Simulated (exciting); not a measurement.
## Electronic structure of SrMg in real space

The calculation's input:

```
<input>
  <title>SrMg</title>
  <structure speciespath="./" tshift="false">
    <crystal scale="1">
      <basevect>3.858455876843 2.227680539168 10.435852942867</basevect>
      <basevect>-3.858455876843 2.227680539168 10.435852942867</basevect>
      <basevect>0.000000000000 -4.455361078337 10.435852942867</basevect>
    </crystal>
    <species speciesfile="Sr.xml" rmt="2.3">
      <atom coord="0.500000000000 0.500000000000 0.500000000000"/>
    </species>
    <species speciesfile="Mg.xml" rmt="2">
      <atom coord="0.000000000000 0.000000000000 0.000000000000"/>
    </species>
  </structure>
  <groundstate do="fromscratch" ngridk="8 8 8" rgkmax="7.8" gmaxvr="14" lmaxapw="10" lmaxmat="10" lmaxvr="8" xctype="GGA_PBE" stype="Gaussian" swidth="0.00367493" nempty="10" ValenceRelativity="iora*" epsengy="1e-05" epspot="1e-05" maxscl="60" tforce="true" outputlevel="low"/>
  <properties>
    <chargedensityplot>
      <plot3d>
        <box grid="31 31 31">
          <origin coord="0 0 0"/>
          <point coord="1 0 0"/>
          <point coord="0 1 0"/>
          <point coord="0 0 1"/>
        </box>
      </plot3d>
    </chargedensityplot>
    <elfplot>
      <plot3d>
        <box grid="31 31 31">
          <origin coord="0 0 0"/>
          <point coord="1 0 0"/>
          <point coord="0 1 0"/>
          <point coord="0 0 1"/>
        </box>
      </plot3d>
    </elfplot>
    <exccplot>
      <plot3d>
        <box grid="31 31 31">
          <origin coord="0 0 0"/>
          <point coord="1 0 0"/>
          <point coord="0 1 0"/>
          <point coord="0 0 1"/>
        </box>
      </plot3d>
    </exccplot>
  </properties>
</input>
```

Launched as:

```sh
OMP_NUM_THREADS=1 exciting_smp
```

Below, planes, directions and counts refer to the conventional cell (a = 4.08 Å, b = 4.08 Å, c = 16.57 Å, α = 90.00°, β = 90.00°, γ = 120.00°).

Space group R-3m; a structure from a database of computed crystals, not necessarily the ambient phase.

All numbers below come from Kohn-Sham DFT of a periodic cell, PBE, all-electron LAPW+lo, shipped species files (exciting sodium).

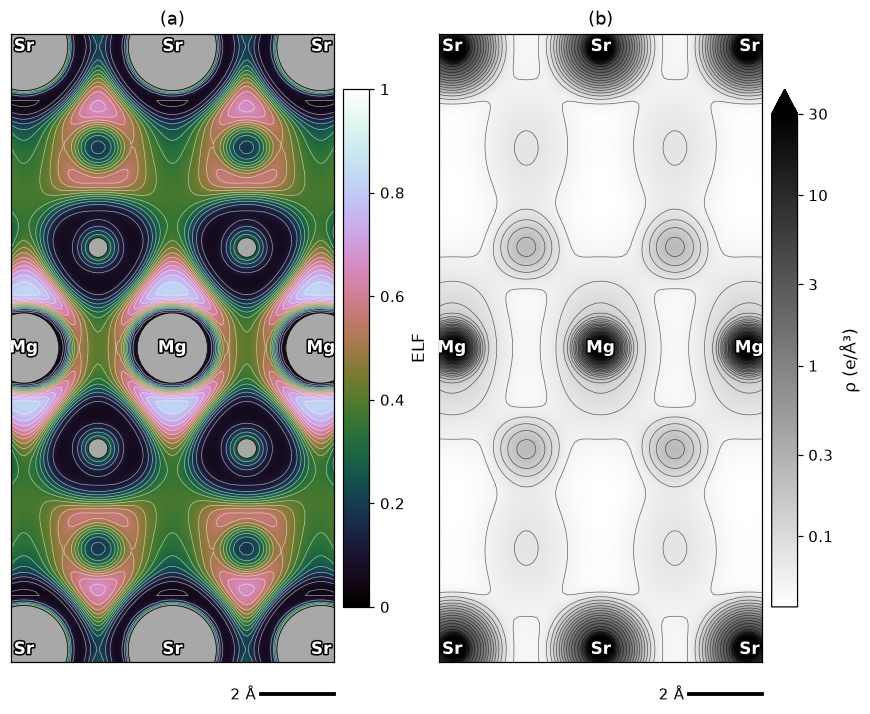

Figure 1. (a) ELF; (b) electron density on the (010) plane of the conventional cell. Grey discs cover the atomic cores in the ELF map.

Read the bonding off the picture.

Answer. The plane passes through Sr and Mg nuclei.
Sr–Sr (4.08 Å): ρ at the midpoint is about 0.05 e/Å³; the ELF is about 0.20 at the midpoint (no localised pair shows between them).
Between the atoms the lowest density in this plane is 0.04 e/Å³.

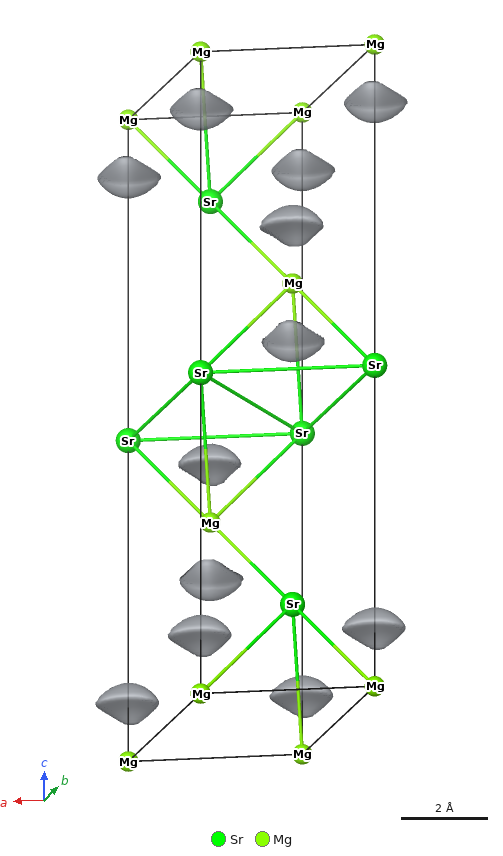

Figure 2. Isosurface of the electron localisation function at 0.75 (grey), seen at an oblique angle. Only the valence region is drawn (cores and ρ < 0.01 e/Å³ removed). Sticks mark near contacts.

Identify the bonds, lone pairs and shells in this picture.

Answer. The surface consists of six pockets between the atoms, centred on no nucleus (multi-centre or interstitial), counted in one cell of 6 atoms. Regions shared between cells count once. Profiles from the grid: Sr–Mg (3.63 Å): the ELF peaks at about 0.65 between the atoms.

Time and hardware: the PBE single point behind this (2 atoms in its input) needed 11 min on one thread of Arm Neoverse V2. The host was shared, so the time is rough.
